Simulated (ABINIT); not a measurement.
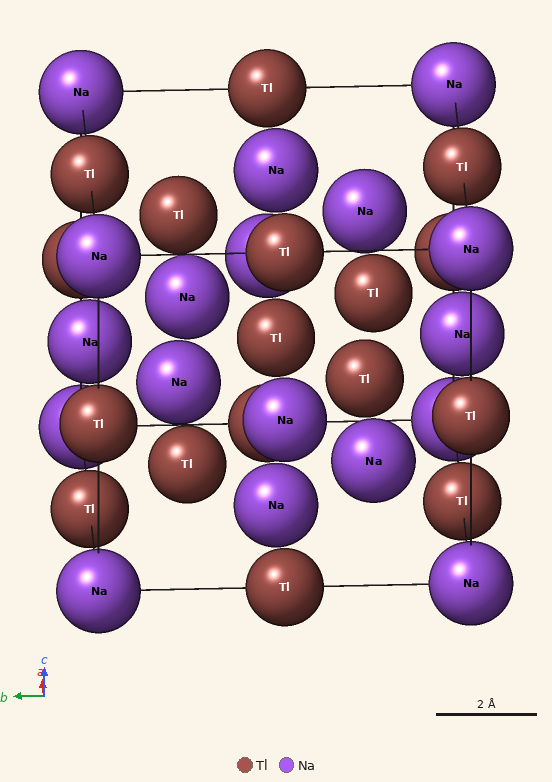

Figure 1. The structure (spheres-only view of the cell 4 times as large as that of the calculation, set on its symmetry axes, seen at an oblique angle). An atom can appear more than once, as a periodic image.

**Positron calculation, with input and output: NaTl (part 1 of 2)**

The run: positron calculation of NaTl (Fd-3m, 4 atoms in the cell). Method and program: Kohn-Sham DFT of a periodic cell, PBEsol, JTH PAW PBE v2.0, no spin polarisation (ABINIT 10.8.3).

The structure derives from an entry of the Crystallography Open Database.

Input file:
```
# Datasets
ndtset 2

# Pseudopotentials
pp_dirpath "./"
pseudos "Tl.GGA_PBE-JTH.xml, Na.GGA_PBE-JTH.xml"

# Structure
acell 9.9710091298 9.9710091298 9.9710091298
rprim
     0.0000000000     0.7071067812     0.7071067812
     0.7071067812     0.0000000000     0.7071067812
     0.7071067812     0.7071067812     0.0000000000
ntypat 2
znucl 81 11
natom 4
typat 1 1 2 2
xred
            3/4            3/4            3/4
            1/2            1/2            1/2
            0.0            0.0            0.0
            1/4            1/4            1/4

# Plane-wave basis
ecut 30.0
pawecutdg 52.0

# Exchange and correlation
ixc -116133

# SCF cycle
nstep 80

# Output
iomode 3
prteig 0
prtebands 0
prtwf 0

# Dataset 1: electrons
kptopt1 1
ngkpt1 4 4 4
nshiftk1 1
shiftk1 0.0 0.0 0.0
nband1 27
occopt1 6
tsmear1 0.2 eV
tolvrs1 1.0e-10
prtden1 1

# Dataset 2: positron in the electrons' density
positron2 1
ixcpositron2 1
getden2 1
kptopt2 0
nkpt2 1
kpt2 0.0 0.0 0.0
nband2 1
occopt2 2
occ2 1.0
posocc2 1.0
toldfe2 1.0e-7
nline2 10
nnsclo2 2
optforces2 0
optstress2 0
prtden2 0
```

Run on 1 thread of Intel Xeon (Sapphire Rapids), 32 GiB of memory available, shared host.

Run as:
```bash
abinit run.abi > log 2>&1
```

The program's output:
```
.Version 10.8.3 of ABINIT
 DATASET    1 : space group Fd -3 m (#227); Bravais cF (face-center cubic)
================================================================================
 Values of the parameters that define the memory need for DATASET  1.
     intxc =       0    ionmov =       0      iscf =      17    lmnmax =      18
     lnmax =       6     mgfft =      50  mpssoang =       3    mqgrid =    3001
     natom =       4  nloc_mem =       2    nspden =       1   nspinor =       1
    nsppol =       1      nsym =      48    n1xccc =       1    ntypat =       2
    occopt =       6   xclevel =       2
       mpw =        5520          nfft =      125000          nkpt =           8
 PAW method is used; the additional fine FFT grid is defined by:
   mgfftf=        72    nfftf =    373248
================================================================================
================================================================================

 DATASET    2 : space group Fd -3 m (#227); Bravais cF (face-center cubic)
================================================================================
 Values of the parameters that define the memory need for DATASET  2.
     intxc =       0    ionmov =       0      iscf =      17    lmnmax =      18
     lnmax =       6     mgfft =      50  mpssoang =       3    mqgrid =    3001
     natom =       4  nloc_mem =       2    nspden =       1   nspinor =       1
    nsppol =       1      nsym =      48    n1xccc =       1    ntypat =       2
    occopt =       2   xclevel =       2
       mpw =        2789          nfft =      125000          nkpt =           1
 PAW method is used; the additional fine FFT grid is defined by:
   mgfftf=        72    nfftf =    373248
================================================================================
================================================================================

--------------------------------------------------------------------------------
------------- Echo of variables that govern the present computation ------------
--------------------------------------------------------------------------------
 -outvars: echo values of preprocessed input variables --------
            acell      9.9710091298E+00  9.9710091298E+00  9.9710091298E+00 Bohr
              amu      2.04383300E+02  2.29897680E+01
             ecut      3.00000000E+01 Hartree
           getden1          0
           getden2          1
              ixc     -116133
           jdtset        1    2
           kptopt1          1
           kptopt2          0
         kptrlatt        4    0    0      0    4    0      0    0    4
          kptrlen1     3.98840365E+01
          kptrlen2     3.00000000E+01
            natom           4
            nband1         27
            nband2          1
           ndtset           2
            ngfft          50      50      50
          ngfftdg          72      72      72
             nkpt1          8
             nkpt2          1
            nline1          4
            nline2         10
           nnsclo1          0
           nnsclo2          2
            nstep          80
             nsym          48
           ntypat           2
           occopt1          6
           occopt2          2
        optforces1          2
        optforces2          0
        optstress1          1
        optstress2          0
        pawecutdg      5.20000000E+01 Hartree
         positron1          0
         positron2          1
           prtden1          1
           prtden2          0
        prtebands           0
           prteig           0
            prtwf           0
            rprim      0.0000000000E+00  7.0710678120E-01  7.0710678120E-01
                       7.0710678120E-01  0.0000000000E+00  7.0710678120E-01
                       7.0710678120E-01  7.0710678120E-01  0.0000000000E+00
           shiftk1     0.00000000E+00  0.00000000E+00  0.00000000E+00
           shiftk2     5.00000000E-01  5.00000000E-01  5.00000000E-01
          spgroup         227
           toldfe1     0.00000000E+00 Hartree
           toldfe2     1.00000000E-07 Hartree
           tolvrs1     1.00000000E-10
           tolvrs2     0.00000000E+00
           tsmear1     7.34986444E-03 Hartree
           tsmear2     1.00000000E-02 Hartree
            typat      1  1  2  2
           useylm           1
           xangst      5.5964999963E+00  5.5964999963E+00  5.5964999963E+00
                       3.7309999975E+00  3.7309999975E+00  3.7309999975E+00
                       0.0000000000E+00  0.0000000000E+00  0.0000000000E+00
                       1.8654999988E+00  1.8654999988E+00  1.8654999988E+00
            xcart      1.0575852257E+01  1.0575852257E+01  1.0575852257E+01
                       7.0505681711E+00  7.0505681711E+00  7.0505681711E+00
                       0.0000000000E+00  0.0000000000E+00  0.0000000000E+00
                       3.5252840855E+00  3.5252840855E+00  3.5252840855E+00
             xred      7.5000000000E-01  7.5000000000E-01  7.5000000000E-01
                       5.0000000000E-01  5.0000000000E-01  5.0000000000E-01
                       0.0000000000E+00  0.0000000000E+00  0.0000000000E+00
                       2.5000000000E-01  2.5000000000E-01  2.5000000000E-01
            znucl       81.00000   11.00000

================================================================================

 chkinp: Checking input parameters for consistency, jdtset=   1.

 chkinp: Checking input parameters for consistency, jdtset=   2.

================================================================================
== DATASET  1 ==================================================================

--- !DatasetInfo
iteration_state: {dtset: 1, }
dimensions: {natom: 4, nkpt: 8, mband: 27, nsppol: 1, nspinor: 1, nspden: 1, mpw: 5520, }
cutoff_energies: {ecut:  30.0, pawecutdg:  52.0, }
electrons: {nelect:   4.40000000E+01, charge:   0.00000000E+00, occopt:   6.00000000E+00, tsmear:   7.34986444E-03, }
meta: {optdriver: 0, ionmov: 0, optcell: 0, iscf: 17, paral_kgb: 0, }
...

 Real(R)+Recip(G) space primitive vectors, cartesian coordinates (Bohr,Bohr^-1):
 R(1)=  0.0000000  7.0505682  7.0505682  G(1)= -0.0709163  0.0709163  0.0709163
 R(2)=  7.0505682  0.0000000  7.0505682  G(2)=  0.0709163 -0.0709163  0.0709163
 R(3)=  7.0505682  7.0505682  0.0000000  G(3)=  0.0709163  0.0709163 -0.0709163
 Unit cell volume ucvol=  7.0097470E+02 bohr^3
 Angles (23,13,12)=  6.00000000E+01  6.00000000E+01  6.00000000E+01 degrees

 Coarse grid specifications (used for wave-functions):

 getcut: wavevector=  0.0000  0.0000  0.0000  ngfft=  50  50  50
         ecut(hartree)=     30.000   => boxcut(ratio)=   2.03460

 Fine grid specifications (used for densities):

 getcut: wavevector=  0.0000  0.0000  0.0000  ngfft=  72  72  72
         ecut(hartree)=     52.000   => boxcut(ratio)=   2.22447

 getcut : COMMENT -
  Note that boxcut > 2.2 ; recall that boxcut=Gcut(box)/Gcut(sphere) = 2
  is sufficient for exact treatment of convolution.
  Such a large boxcut is a waste : you could raise ecut
  e.g. ecut=   64.327478 Hartrees makes boxcut=2

--- Pseudopotential description ------------------------------------------------
- pspini: atom type   1  psp file is ./Tl.GGA_PBE-JTH.xml
 Pseudopotential format is: paw10
 basis_size (lnmax)=  6 (lmn_size= 18), orbitals=   0   0   1   1   2   2
 Spheres core radius: rc_sph= 2.41559714
 Shapefunction is BESSEL type: shapef(r,l)=aa(1,l)*jl(q(1,l)*r)+aa(2,l)*jl(q(2,l)*r)
 Radius for shape functions =  2.01775809
 Compensation charge density is not taken into account in XC energy/potential

- pspini: atom type   2  psp file is ./Na.GGA_PBE-JTH.xml
 Pseudopotential format is: paw10
 basis_size (lnmax)=  4 (lmn_size=  8), orbitals=   0   0   1   1
 Spheres core radius: rc_sph= 1.60198715
 Shapefunction is SIN type: shapef(r)=[sin(pi*r/rshp)/(pi*r/rshp)]**2
 Radius for shape functions =  1.40530451
 Compensation charge density is not taken into account in XC energy/potential

   3.58654672E+03                                ecore*ucvol(ha*bohr**3)
--------------------------------------------------------------------------------

================================================================================

--- !BeginCycle
iteration_state: {dtset: 1, }
solver: {iscf: 17, nstep: 80, nline: 4, wfoptalg: 10, }
tolerances: {tolvrs: 1.00E-10, }
...

     iter   Etot(hartree)      deltaE(h)  residm     nres2
 ETOT  1  -192.20351072677    -1.922E+02 7.502E+00 6.885E+01
 ETOT  2  -198.60997782961    -6.406E+00 2.567E-01 6.198E+01
 ETOT  3  -198.56321179257     4.677E-02 1.400E-01 1.444E+01
 ETOT  4  -198.54752225676     1.569E-02 1.273E-02 3.273E+00
 ETOT  5  -198.54300439571     4.518E-03 4.543E-03 1.070E-01
 ETOT  6  -198.54299502916     9.367E-06 4.144E-03 8.355E-03
 ETOT  7  -198.54299462848     4.007E-07 1.364E-03 6.274E-04
 ETOT  8  -198.54299726446    -2.636E-06 1.046E-03 1.647E-03
 ETOT  9  -198.54299439464     2.870E-06 7.136E-04 2.694E-04
 ETOT 10  -198.54299390132     4.933E-07 3.691E-04 3.230E-07
 ETOT 11  -198.54299391596    -1.464E-08 3.247E-04 1.756E-07
 ETOT 12  -198.54299391546     4.977E-10 1.606E-04 8.077E-08
 ETOT 13  -198.54299391540     6.253E-11 1.375E-04 5.536E-10
 ETOT 14  -198.54299391544    -4.206E-11 6.681E-05 8.684E-10
 ETOT 15  -198.54299391545    -4.405E-12 5.653E-05 4.674E-11

 At SCF step   15       nres2   =  4.67E-11 < tolvrs=  1.00E-10 =>converged.

 Cartesian components of stress tensor (hartree/bohr^3)
  sigma(1 1)= -1.13154686E-05  sigma(3 2)=  0.00000000E+00
  sigma(2 2)= -1.13154686E-05  sigma(3 1)=  0.00000000E+00
  sigma(3 3)= -1.13154686E-05  sigma(2 1)=  0.00000000E+00

--- !ResultsGS
iteration_state: {dtset: 1, }
comment   : Summary of ground state results
lattice_vectors:
- [  0.0000000,   7.0505682,   7.0505682, ]
- [  7.0505682,   0.0000000,   7.0505682, ]
- [  7.0505682,   7.0505682,   0.0000000, ]
lattice_lengths: [   9.97101,    9.97101,    9.97101, ]
lattice_angles: [ 60.000,  60.000,  60.000, ] # degrees, (23, 13, 12)
lattice_volume:   7.0097470E+02
convergence: {deltae: -4.405E-12, res2:  4.674E-11, residm:  5.653E-05, diffor: null, }
etotal    :  -1.98542994E+02
entropy   :   0.00000000E+00
fermie    :   1.49532232E-01
cartesian_stress_tensor: # hartree/bohr^3
- [ -1.13154686E-05,   0.00000000E+00,   0.00000000E+00, ]
- [  0.00000000E+00,  -1.13154686E-05,   0.00000000E+00, ]
- [  0.00000000E+00,   0.00000000E+00,  -1.13154686E-05, ]
pressure_GPa:   3.3291E-01
xred      :
- [  7.5000E-01,   7.5000E-01,   7.5000E-01, Tl]
- [  5.0000E-01,   5.0000E-01,   5.0000E-01, Tl]
- [  0.0000E+00,   0.0000E+00,   0.0000E+00, Na]
- [  2.5000E-01,   2.5000E-01,   2.5000E-01, Na]
cartesian_forces: # hartree/bohr
- [  3.72953823E-31,  -1.49181529E-31,  -3.72953823E-31, ]
- [ -5.22135352E-31,   4.47544587E-31,  -6.71316881E-31, ]
- [ -2.23772294E-31,  -1.64099682E-30,   2.01395064E-30, ]
- [  3.72953823E-31,   1.34263376E-30,  -9.69679939E-31, ]
force_length_stats: {min:   5.48127938E-31, max:   2.60747805E-30, mean:   1.45357443E-30, }
...

 Integrated electronic density in atomic spheres:
 ------------------------------------------------
 Atom  Sphere_radius  Integrated_density
    1        2.41560         10.74125626
    2        2.41560         10.74125626
    3        1.60199          7.62470983
    4        1.60199          7.62470983

================================================================================

 ----iterations are completed or convergence reached----

 Mean square residual over all n,k,spin=   28.161E-08; max=  56.528E-06
 reduced coordinates (array xred) for    4 atoms
       0.750000000000      0.750000000000      0.750000000000
       0.500000000000      0.500000000000      0.500000000000
       0.000000000000      0.000000000000      0.000000000000
       0.250000000000      0.250000000000      0.250000000000
 rms dE/dt=  7.1338E-30; max dE/dt=  1.2622E-29; dE/dt below (all hartree)
    1       0.000000000000      0.000000000000     -0.000000000000
    2       0.000000000000      0.000000000000      0.000000000000
    3      -0.000000000000     -0.000000000000      0.000000000000
    4      -0.000000000000      0.000000000000     -0.000000000000

 cartesian coordinates (angstrom) at end:
    1      5.59649999629054     5.59649999629054     5.59649999629054
    2      3.73099999752703     3.73099999752703     3.73099999752703
    3      0.00000000000000     0.00000000000000     0.00000000000000
    4      1.86549999876351     1.86549999876351     1.86549999876351
```

The ABINIT run behind this (4 atoms in its input) took 58 s (wall time) on one thread of Intel Xeon Platinum 8488C (Sapphire Rapids). The machine was shared with other jobs.
